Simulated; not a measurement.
Geometry relaxation, with input and output: Pt12C (part 1 of 2)

Pt12C (slab, 13 atoms in the cell), computed with DFT PBE, scalar-relativistic, plane waves, PAW, PAW set soft_1, no spin polarisation.

The structure derives from an entry of the Crystallography Open Database. The input holds or restrains some coordinates. Forces given for the steps count only the free coordinates. Figures and captions count atoms from 1; the log counts them from 0 in places.

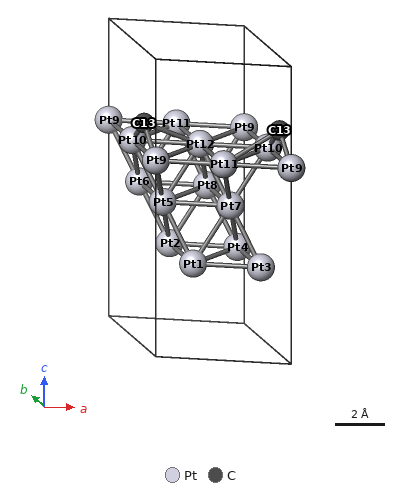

*The starting structure (ball-and-stick view of the cell of the calculation, with the vacuum cut short, seen slightly off an axis; atoms are numbered from 1 in the order of the input). An atom can appear more than once, as a periodic image.*

Near neighbours in the periodic cell (some may lie outside the picture): Pt has 9 Pt at 2.81 to 2.82 Å; Pt has 12 Pt at 2.81 to 2.82 Å; Pt has 1 C at 1.83 to 2.70 Å and 9 Pt at 2.81 to 2.82 Å; C has 4 Pt at 1.83 to 2.70 Å.

### Key numbers

- outcome: converged under the restraints of the input
- electrons treated: 220
- free energy: −150540.6101 eV
- work function, top face: 5.88 eV
- work function, bottom face: 5.82 eV
- Fermi energy: 3.940 eV
- gap on the k-point mesh: none (metallic)
- final volume: 549.21 Å³
- work function (upper face): 5.88 eV
- largest force (length of the vector) at the end, held atoms and coordinates included: 1.167 eV/Å
- hardware: 4 threads of Intel Xeon (Granite Rapids), 32 GiB of memory available, shared host
- wall time: 47 s (CPU time 3 min)
- peak memory: 2 GiB

### Remarks

The program warns: the exchange-correlation potential is rough where the density is thin. Spin–orbit coupling is left out, which matters for Pt.

### Input file
```yaml
crystal:
  lattice:
    - [5.6143281324, 0.0, 0.0]
    - [-2.8071640662, 4.8621507878, 0.0]
    - [0.0, 0.0, 20.1192653317]
  atoms:
    - { symbol: Pt, position: [0.3333333333, 0.1666666667, 0.1988144166] }
    - { symbol: Pt, position: [0.3333333333, 0.6666666667, 0.1988144166] }
    - { symbol: Pt, position: [0.8333333333, 0.1666666667, 0.1988144166] }
    - { symbol: Pt, position: [0.8333333333, 0.6666666667, 0.1988144166] }
    - { symbol: Pt, position: [0.1666666667, 0.3333333333, 0.3136150008] }
    - { symbol: Pt, position: [0.1666666667, 0.8333333333, 0.3136150008] }
    - { symbol: Pt, position: [0.6666666667, 0.3333333333, 0.3136150008] }
    - { symbol: Pt, position: [0.6666666667, 0.8333333333, 0.3136150008] }
    - { symbol: Pt, position: [0.0, 0.0, 0.4284085522] }
    - { symbol: Pt, position: [0.0, 0.5, 0.4284085522] }
    - { symbol: Pt, position: [0.5, 0.0, 0.4284085522] }
    - { symbol: Pt, position: [0.5, 0.5, 0.4284085522] }
    - { symbol: C, position: [0.0, 0.25, 0.4869787829] }
basis:
  ecutwfc: 420
kpoints:
  mp_grid: { grid: [6, 6, 1] }
hamiltonian:
  xc: pbe
  pseudopotentials: { kind: paw, paw: { folder: soft_1 } }
scf:
  occupations: { method: gaussian, width: 0.1 }
output:
  forces: true
  eigenvalues: true
  write_density: true
  write_potential: true
  elf: true
  volumetric_format: npy
relax:
  adjacent_minimum: "off"
  f_tol: 0.025
  max_steps: 16
  constraints:
    - { sites: [0, 1, 2, 3, 4, 5, 6, 7, 8, 9, 10, 11] }
    - { sites: [12], fix: xy }
efield:
  axis: 3
  dipole_correction: true
  ramp_width: 0.04
```

Run as:
```bash
dft run input.yaml --threads 4 --pin off --max-ram 12288MiB --backend cpu --events-out ev --progress --plain --runs-dir out
```

### What the program printed
```
Engine: dft, x86_64-unknown-linux-gnu
Pseudopotentials: kind: paw
Pseudopotential: Pt, paw, valence charge 18, recommended cutoff 420 eV (normal), [file]
Pseudopotential: C, paw, valence charge 4, recommended cutoff 420 eV (normal), [file]
Functional definition: PBE
  parameter kappa = 0.804
  parameter beta = 0.06672455060314922
  exchange = pbe_x(kappa = kappa, mu = beta*pi^2/3)
  correlation = pbe_c(beta = beta)
Crystal: 13 atoms, lattice volume = 549.210 Å³
Basis set: ecut = 420 eV, 10783 PW (Γ), exchange–correlation on 80×80×270 points (8 copies of the dense FFT grid, shifted against one another)
Bands: 132, of which v1, the nominal top of the filled ones, is band 110 counted from 1 (109 counted from 0)
Symmetry: 2 space group operations
Space group: Cm (ITA 8), of the structure as read, at distance tolerance 8.2e-5 Å
k-points: 13 of 36 (time reversal used)
Non-local potential: Pt, projectors of the file, l = 0: 3, l = 1: 2, l = 2: 2, l = 3: 1
Non-local potential: C, projectors of the file, l = 0: 2, l = 1: 2, l = 2: 1
PAW form: soft (Blöchl's): semilocal exchange-correlation on the pseudo side does not see the compensation charge
PAW one-centre angular grid: Pt, 590 points (default); XC on 64 Gauss nodes
PAW one-centre angular grid: C, 110 points (default); XC on 64 Gauss nodes
Initial density: superposition of atomic densities (neutral atoms: chi_scale 0, normalization atom)
Initial wavefunctions: pseudopotential atomic-orbital guess
Functional: x = pbe(κ = 0.804, μ = 0.2195149727645171), c = pbe(β = 0.06672455060314922)
SCF iter   1: F=—  HF=-150546.428090 eV  |F-HF|=—  |Δ(HF+E_count)|=         —  Δρ=6.30e-2  dr2=3.00e1  ethr=3.10e-3  p=-0.000 e·Å  D=-8.19e-6 V/Å  ΔV_dip=0.00 eV  dr2_dipole=5.92e-3  V_vac-E_F(+/−)=4.80/4.80 eV  ⟨swp⟩=7.6  Hψ=7178  notcnv=0  defer=39
efield: sawtooth ramp at fractional position 0.8229 (placed from the atoms, in the widest stretch of the axis that holds none; the zero of the levels goes with the place), width 0.0400; the density the first Hamiltonian is built on has a dipole p = -0.000 e·Å; the dipole correction subtracts the counter field D = -8.19e-6 V/Å, which shifts the + side's vacuum level by +0.00 eV against the − side's; the planar-averaged density in the ramp window peaks in size at 9.3e-6 e/Å³
preconditioner: auto → LDOS  [metal: Δε(μ)=0.007 eV  Ē_g=6.837 eV  σ=0.100 eV  W_gap=0.04  n_scr=122 (ndim 8)  ℏωp=17.6 eV  f_vac=0.580  D(μ)=19.29/eV (n_scr^D=136)  β→1.0]
SCF iter   2: F=—  HF=-150544.937316 eV  |F-HF|=—  |Δ(HF+E_count)|=    1.49e0  Δρ=5.24e-2  dr2=1.77e1  ethr=3.10e-3  p=-0.005 e·Å  D=-1.55e-3 V/Å  ΔV_dip=0.03 eV  dr2_dipole=9.43e-1  V_vac-E_F(+/−)=6.10/6.07 eV  ⟨swp⟩=3.1  Hψ=4463  notcnv=0  defer=161
SCF iter   3: F=—  HF=-150540.785487 eV  |F-HF|=—  |Δ(HF+E_count)|=    4.15e0  Δρ=1.03e-2  dr2=1.33e0  ethr=3.10e-3  p=0.018 e·Å  D=5.81e-3 V/Å  ΔV_dip=-0.12 eV  dr2_dipole=2.51e-2  V_vac-E_F(+/−)=5.65/5.77 eV  ⟨swp⟩=2.5  Hψ=3448  notcnv=0  defer=163
SCF iter   4: F=—  HF=-150540.635207 eV  |F-HF|=—  |Δ(HF+E_count)|=   1.50e-1  Δρ=4.66e-3  dr2=3.98e-1  ethr=6.02e-4  p=-0.003 e·Å  D=-1.04e-3 V/Å  ΔV_dip=0.02 eV  dr2_dipole=3.53e-4  V_vac-E_F(+/−)=5.74/5.72 eV  ⟨swp⟩=2.1  Hψ=2906  notcnv=0  defer=162
SCF iter   5: F=—  HF=-150540.596470 eV  |F-HF|=—  |Δ(HF+E_count)|=   3.87e-2  Δρ=2.38e-3  dr2=9.34e-2  ethr=1.81e-4  p=0.000 e·Å  D=1.20e-4 V/Å  ΔV_dip=-0.00 eV  dr2_dipole=1.15e-4  V_vac-E_F(+/−)=5.81/5.82 eV  ⟨swp⟩=2.0  Hψ=2465  notcnv=0  defer=162
SCF iter   6: F=—  HF=-150540.591001 eV  |F-HF|=—  |Δ(HF+E_count)|=   5.47e-3  Δρ=1.22e-3  dr2=2.33e-2  ethr=4.25e-5  p=-0.003 e·Å  D=-9.61e-4 V/Å  ΔV_dip=0.02 eV  dr2_dipole=4.87e-4  V_vac-E_F(+/−)=5.83/5.81 eV  ⟨swp⟩=2.0  Hψ=2309  notcnv=0  defer=162
SCF iter   7: F=—  HF=-150540.589905 eV  |F-HF|=—  |Δ(HF+E_count)|=   1.10e-3  Δρ=6.06e-4  dr2=6.14e-3  ethr=1.06e-5  p=-0.002 e·Å  D=-6.90e-4 V/Å  ΔV_dip=0.01 eV  dr2_dipole=4.48e-4  V_vac-E_F(+/−)=5.82/5.81 eV  ⟨swp⟩=2.2  Hψ=2065  notcnv=0  defer=162
SCF iter   8: F=—  HF=-150540.590169 eV  |F-HF|=—  |Δ(HF+E_count)|=   2.64e-4  Δρ=3.35e-4  dr2=1.35e-3  ethr=2.79e-6  p=-0.002 e·Å  D=-7.11e-4 V/Å  ΔV_dip=0.01 eV  dr2_dipole=1.96e-4  V_vac-E_F(+/−)=5.83/5.81 eV  ⟨swp⟩=1.5  Hψ=1853  notcnv=0  defer=162
SCF iter   9: F=—  HF=-150540.590131 eV  |F-HF|=—  |Δ(HF+E_count)|=   3.81e-5  Δρ=1.10e-4  dr2=1.43e-4  ethr=6.15e-7  p=-0.002 e·Å  D=-5.71e-4 V/Å  ΔV_dip=0.01 eV  dr2_dipole=2.28e-5  V_vac-E_F(+/−)=5.82/5.81 eV  ⟨swp⟩=1.8  Hψ=2186  notcnv=0  defer=162
SCF iter  10: F=—  HF=-150540.590137 eV  |F-HF|=—  |Δ(HF+E_count)|=   6.02e-6  Δρ=4.17e-5  dr2=2.09e-5  ethr=6.52e-8  p=-0.002 e·Å  D=-5.69e-4 V/Å  ΔV_dip=0.01 eV  dr2_dipole=2.41e-6  V_vac-E_F(+/−)=5.82/5.81 eV  ⟨swp⟩=2.1  Hψ=2353  notcnv=0  defer=162
SCF iter  11: F=-150540.590131 eV  HF=-150540.590140 eV  |F-HF|=8.46e-6  |Δ(HF+E_count)|=   2.84e-6  Δρ=2.41e-5  dr2=9.61e-6  ethr=7.10e-9  p=-0.002 e·Å  D=-5.43e-4 V/Å  ΔV_dip=0.01 eV  dr2_dipole=9.76e-7  V_vac-E_F(+/−)=5.82/5.81 eV  ⟨swp⟩=23.2  Hψ=17178  notcnv=0
SCF 1 converged in 11 iterations: F = -150540.590131 eV  dr2 = 9.61e-6
  greatest PAW one-centre occupation: 1.000 electrons in one spin orbital (limit 2), on the Pt atom at site 9 (counted from 0), in its partial waves of l = 0
relax step   1: F+E_penalty+E_count = -150540.59013123 eV  Δ(F+E_penalty+E_count) = +0.000e0 eV  max|allowed force component| = 8.301e-1 eV/Å  Δτ_max = 0.0000 Å  (11 SCF iters, dr2 threshold 1.56e-5 eV, accepted)
Initial density: handed on by an earlier stage of this run
Initial wavefunctions: those handed on with the density
iter 1 solved again at ethr=1.79e-6 eV; its pass at ethr=3.10e-3 eV (dr2=3.94e-3 eV) is discarded
SCF iter   1: F=—  HF=-150540.605777 eV  |F-HF|=—  |Δ(HF+E_count)|=         —  Δρ=8.14e-4  dr2=4.33e-3  ethr=1.79e-6  p=-0.002 e·Å  D=-5.43e-4 V/Å  ΔV_dip=0.01 eV  dr2_dipole=4.37e-4  V_vac-E_F(+/−)=5.82/5.81 eV  ⟨swp⟩=2.2  Hψ=4852  notcnv=0  defer=151
efield: sawtooth ramp at fractional position 0.8229 (handed on by an earlier solve), width 0.0400; the density the first Hamiltonian is built on has a dipole p = -0.002 e·Å; the dipole correction subtracts the counter field D = -5.43e-4 V/Å, which shifts the + side's vacuum level by +0.01 eV against the − side's; the planar-averaged density in the ramp window peaks in size at 9.8e-6 e/Å³
preconditioner: auto → LDOS  [metal: Δε(μ)=0.024 eV  Ē_g=7.048 eV  σ=0.100 eV  W_gap=0.13  n_scr=122 (ndim 8)  ℏωp=17.6 eV  f_vac=0.582  D(μ)=24.94/eV (n_scr^D=228)  β→1.0]
SCF iter   2: F=—  HF=-150540.606353 eV  |F-HF|=—  |Δ(HF+E_count)|=   5.75e-4  Δρ=8.03e-4  dr2=9.47e-3  ethr=1.79e-6  p=-0.005 e·Å  D=-1.64e-3 V/Å  ΔV_dip=0.03 eV  dr2_dipole=8.46e-4  V_vac-E_F(+/−)=5.85/5.81 eV  ⟨swp⟩=3.0  Hψ=3063  notcnv=0  defer=151
SCF iter   3: F=—  HF=-150540.604816 eV  |F-HF|=—  |Δ(HF+E_count)|=   1.54e-3  Δρ=1.49e-4  dr2=2.48e-4  ethr=1.79e-6  p=-0.005 e·Å  D=-1.74e-3 V/Å  ΔV_dip=0.04 eV  dr2_dipole=2.61e-5  V_vac-E_F(+/−)=5.85/5.81 eV  ⟨swp⟩=3.0  Hψ=2891  notcnv=0  defer=151
SCF iter   4: F=—  HF=-150540.604838 eV  |F-HF|=—  |Δ(HF+E_count)|=   2.25e-5  Δρ=1.20e-4  dr2=2.15e-4  ethr=1.13e-7  p=-0.005 e·Å  D=-1.81e-3 V/Å  ΔV_dip=0.04 eV  dr2_dipole=5.33e-6  V_vac-E_F(+/−)=5.85/5.81 eV  ⟨swp⟩=3.0  Hψ=3593  notcnv=0  defer=151
SCF iter   5: F=-150540.604768 eV  HF=-150540.604796 eV  |F-HF|=2.84e-5  |Δ(HF+E_count)|=   4.24e-5  Δρ=4.23e-5  dr2=2.92e-5  ethr=1.96e-8  p=-0.006 e·Å  D=-1.86e-3 V/Å  ΔV_dip=0.04 eV  dr2_dipole=3.52e-6  V_vac-E_F(+/−)=5.85/5.81 eV  ⟨swp⟩=18.9  Hψ=17697  notcnv=0
SCF 2 converged in 5 iterations: F = -150540.604768 eV  dr2 = 2.92e-5
relax step   2: F+E_penalty+E_count = -150540.60476758 eV  Δ(F+E_penalty+E_count) = -1.464e-2 eV  max|allowed force component| = 4.208e-1 eV/Å  Δτ_max = 0.0235 Å  (5 SCF iters, dr2 threshold 4.31e-5 eV, accepted)
SCF iter   1: F=—  HF=-150540.610817 eV  |F-HF|=—  |Δ(HF+E_count)|=         —  Δρ=8.46e-4  dr2=4.45e-3  ethr=2.16e-5  p=-0.006 e·Å  D=-1.86e-3 V/Å  ΔV_dip=0.04 eV  dr2_dipole=4.24e-4  V_vac-E_F(+/−)=5.85/5.81 eV  ⟨swp⟩=2.2  Hψ=3019  notcnv=0  defer=152
efield: sawtooth ramp at fractional position 0.8229 (handed on by an earlier solve), width 0.0400; the density the first Hamiltonian is built on has a dipole p = -0.006 e·Å; the dipole correction subtracts the counter field D = -1.86e-3 V/Å, which shifts the + side's vacuum level by +0.04 eV against the − side's; the planar-averaged density in the ramp window peaks in size at 9.8e-6 e/Å³
preconditioner: auto → LDOS  [metal: Δε(μ)=0.019 eV  Ē_g=7.029 eV  σ=0.100 eV  W_gap=0.11  n_scr=122 (ndim 8)  ℏωp=17.6 eV  f_vac=0.581  D(μ)=25.26/eV (n_scr^D=240)  β→1.0]
SCF iter   2: F=—  HF=-150540.611715 eV  |F-HF|=—  |Δ(HF+E_count)|=   8.98e-4  Δρ=8.31e-4  dr2=9.89e-3  ethr=2.02e-6  p=-0.009 e·Å  D=-3.10e-3 V/Å  ΔV_dip=0.06 eV  dr2_dipole=9.43e-4  V_vac-E_F(+/−)=5.88/5.82 eV  ⟨swp⟩=3.0  Hψ=3620  notcnv=0  defer=153
SCF iter   3: F=—  HF=-150540.610159 eV  |F-HF|=—  |Δ(HF+E_count)|=   1.56e-3  Δρ=1.58e-4  dr2=2.87e-4  ethr=2.02e-6  p=-0.010 e·Å  D=-3.20e-3 V/Å  ΔV_dip=0.06 eV  dr2_dipole=2.92e-5  V_vac-E_F(+/−)=5.88/5.82 eV  ⟨swp⟩=2.5  Hψ=2847  notcnv=0  defer=153
SCF iter   4: F=—  HF=-150540.610183 eV  |F-HF|=—  |Δ(HF+E_count)|=   2.41e-5  Δρ=1.32e-4  dr2=2.75e-4  ethr=1.31e-7  p=-0.010 e·Å  D=-3.21e-3 V/Å  ΔV_dip=0.06 eV  dr2_dipole=9.42e-6  V_vac-E_F(+/−)=5.88/5.82 eV  ⟨swp⟩=3.0  Hψ=3616  notcnv=0  defer=153
SCF iter   5: F=—  HF=-150540.610135 eV  |F-HF|=—  |Δ(HF+E_count)|=   4.81e-5  Δρ=6.71e-5  dr2=7.43e-5  ethr=1.25e-7  p=-0.010 e·Å  D=-3.26e-3 V/Å  ΔV_dip=0.07 eV  dr2_dipole=7.32e-6  V_vac-E_F(+/−)=5.88/5.82 eV  ⟨swp⟩=2.0  Hψ=2089  notcnv=0  defer=153
SCF iter   6: F=-150540.610125 eV  HF=-150540.610128 eV  |F-HF|=2.58e-6  |Δ(HF+E_count)|=   7.29e-6  Δρ=1.49e-5  dr2=3.25e-6  ethr=5.03e-9  p=-0.010 e·Å  D=-3.34e-3 V/Å  ΔV_dip=0.07 eV  dr2_dipole=2.20e-7  V_vac-E_F(+/−)=5.88/5.82 eV  ⟨swp⟩=19.2  Hψ=17366  notcnv=0
SCF 3 converged in 6 iterations: F = -150540.610125 eV  dr2 = 3.25e-6
relax step   3: F+E_penalty+E_count = -150540.61012535 eV  Δ(F+E_penalty+E_count) = -5.358e-3 eV  max|allowed force component| = 1.486e-2 eV/Å  Δτ_max = 0.0246 Å  (6 SCF iters, dr2 threshold 1.11e-5 eV, accepted)
iter 1 solved again at ethr=1.48e-9 eV; its pass at ethr=3.10e-3 eV (dr2=3.26e-6 eV) is discarded
SCF iter   1: F=—  HF=-150540.610138 eV  |F-HF|=—  |Δ(HF+E_count)|=         —  Δρ=1.49e-5  dr2=3.26e-6  ethr=1.48e-9  p=-0.010 e·Å  D=-3.34e-3 V/Å  ΔV_dip=0.07 eV  dr2_dipole=2.19e-7  V_vac-E_F(+/−)=5.88/5.82 eV  ⟨swp⟩=1.0  Hψ=4056  notcnv=0
efield: sawtooth ramp at fractional position 0.8229 (handed on by an earlier solve), width 0.0400; the density the first Hamiltonian is built on has a dipole p = -0.010 e·Å; the dipole correction subtracts the counter field D = -3.34e-3 V/Å, which shifts the + side's vacuum level by +0.07 eV against the − side's; the planar-averaged density in the ramp window peaks in size at 9.8e-6 e/Å³
preconditioner: auto → LDOS  [metal: Δε(μ)=0.019 eV  Ē_g=7.032 eV  σ=0.100 eV  W_gap=0.11  n_scr=122 (ndim 8)  ℏωp=17.6 eV  f_vac=0.581  D(μ)=25.25/eV (n_scr^D=240)  β→1.0]
SCF iter   2: F=—  HF=-150540.610129 eV  |F-HF|=—  |Δ(HF+E_count)|=   9.57e-6  Δρ=1.61e-5  dr2=4.07e-6  ethr=1.48e-9  p=-0.010 e·Å  D=-3.36e-3 V/Å  ΔV_dip=0.07 eV  dr2_dipole=2.18e-8  V_vac-E_F(+/−)=5.88/5.82 eV  ⟨swp⟩=2.1  Hψ=2836  notcnv=0
SCF iter   3: F=—  HF=-150540.610128 eV  |F-HF|=—  |Δ(HF+E_count)|=   5.44e-7  Δρ=6.00e-6  dr2=4.79e-7  ethr=1.48e-9  p=-0.010 e·Å  D=-3.35e-3 V/Å  ΔV_dip=0.07 eV  dr2_dipole=1.70e-8  V_vac-E_F(+/−)=5.88/5.82 eV  ⟨swp⟩=2.0  Hψ=2827  notcnv=0
SCF iter   4: F=-150540.610128 eV  HF=-150540.610128 eV  |F-HF|=2.83e-8  |Δ(HF+E_count)|=   3.50e-8  Δρ=2.62e-6  dr2=8.04e-8  ethr=4.55e-11  p=-0.010 e·Å  D=-3.36e-3 V/Å  ΔV_dip=0.07 eV  dr2_dipole=1.73e-10  V_vac-E_F(+/−)=5.88/5.82 eV  ⟨swp⟩=13.9  Hψ=14378  notcnv=0
SCF 4 converged in 4 iterations: F = -150540.610128 eV  dr2 = 8.04e-8
relax step   4: F+E_penalty+E_count = -150540.61012797 eV  Δ(F+E_penalty+E_count) = -2.619e-6 eV  max|allowed force component| = 1.523e-2 eV/Å  Δτ_max = 0.0000 Å  (4 SCF iters, accepted)
```

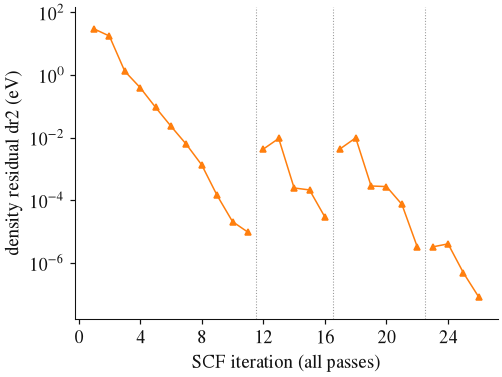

*Convergence of the self-consistent field: density residual dr2 against the SCF iteration. The dotted lines part the SCF passes of the relaxation: geometry steps, rejected trials and re-solves on a re-selected basis.*

The passes take 11, 5, 6 and 4 iterations.

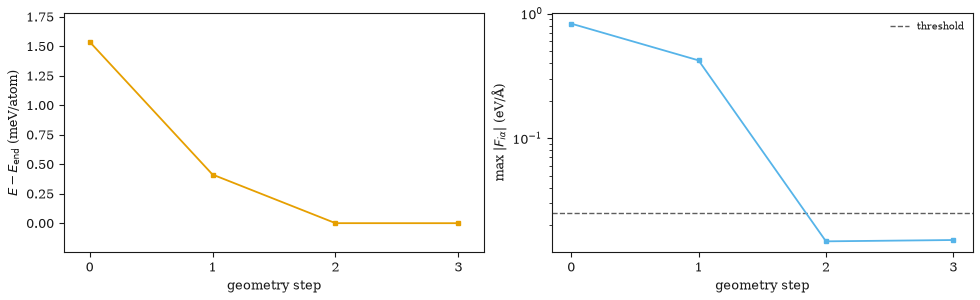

*Progress of the restrained relaxation, step by step (the first geometry is step 0 here and step 1 in the log).*

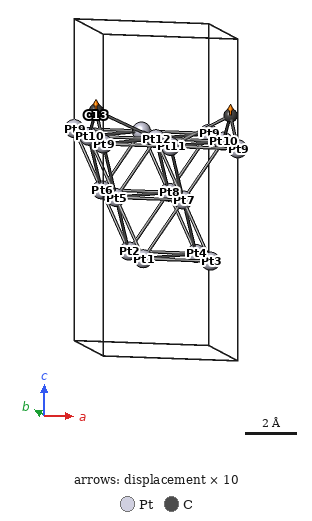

*The starting structure with the displacements as orange arrows, magnified 10 times (ball-and-stick view of the cell of the calculation, with the vacuum cut short, seen slightly off an axis).*

Over 3 geometry steps the energy falls by 1.5 meV per atom. The largest force component goes from 0.83 to 0.015 eV/Å. The atom that moves furthest is C13 (0.048 Å). Pt stays in place. The cell doesn't change. Among the contacts that change: Pt10–C13 1.833 → 1.864 Å, Pt11–C13 2.702 → 2.723 Å. Among the angles that change: Pt9–C13–Pt10 100.0° → 97.7°. (Atoms are counted from 1 in the order of the input.)

```
WARN: The input density's exchange-correlation potential varies sharply where the density is thin. Do not read a vacuum level from v_tot or v_xc, or from such a field of the output density. On a cell that repeats whose density bears no net charge and no dipole along the vacuum's axis use v_es (v_loc + v_h of the components); under efield.dipole_correction with no amplitude use v_es + v_field, which holds any external_charges[].barrier, or the levels of the report's work_function block, which leave it out; under a non-zero efield.amplitude the vacuum is tilted and has no level; on a cell that repeats and bears such a dipole with no correction it is tilted too, and efield.dipole_correction with no amplitude gives each side of its ramp a level where efield: is served; in a cell that repeats whose density bears a net charge (total_charge, or a fill off its count) it is curved and has none; of a slab under crystal.periodic whose density bears no net charge use v_es, which has a level on each side, short of where the two are joined; of another it falls or rises all the way out and has none; of a slab beside external_charges read slab_vacuum_level instead, which it has where they leave it neutral. The grid or the basis barely resolves most such structure, and the values can differ between equally converged runs; as a rule a tighter scf.convergence.dr2_threshold does not remove it. Where the density itself ripples (under the LDA too) a higher basis.ecutwfc lessens it. The files hold the spikes' plane waves up to the density's cutoff. Files: v_tot and the like, and their columns of v_z.tsv (output.write_potential); v_xc and the like, and their columns of v_comp_z.tsv (output.write_potential_components); where files of the output density stand in their place, no point of their own thin density is over the threshold below, and this is of outcome.potential() and, of a run that writes arrays (npy), the arrays of these names. Measured: with its Gaussian average of σ = 0.25 Å subtracted twice, the exchange-correlation potential is over 0.1 eV at 18 of the grid points where the equally averaged density (valence and model cores) is under 1e-3 e/Å³, and 0.116 eV at the most among them, at an averaged density of 7.6e-8 e/Å³. See output.write_potential in the manual, Limitations
SCF converged after 4 iterations
Free energy (F): -150540.610128 eV
Harris-Foulkes:  -150540.610128 eV  (|F-HF|=2.83e-8)
Internal energy: -150540.483879 eV  (E = F + TS)
E sigma→0 (E₀):  -150540.547003 eV
Entropy (-TS):   -0.126249 eV (-9.711 meV/atom)
Fermi energy:    3.940058 eV
Dipole field:    D = -0.003369 V/Å  (p = -0.010224 e·Å, saw-weighted, corrected)
Work function:   Φ+ = 5.8841 eV   Φ− = 5.8164 eV
Levels:          The Fermi level and band energies are counted from a zero that moves with the ramp; work functions are not
```
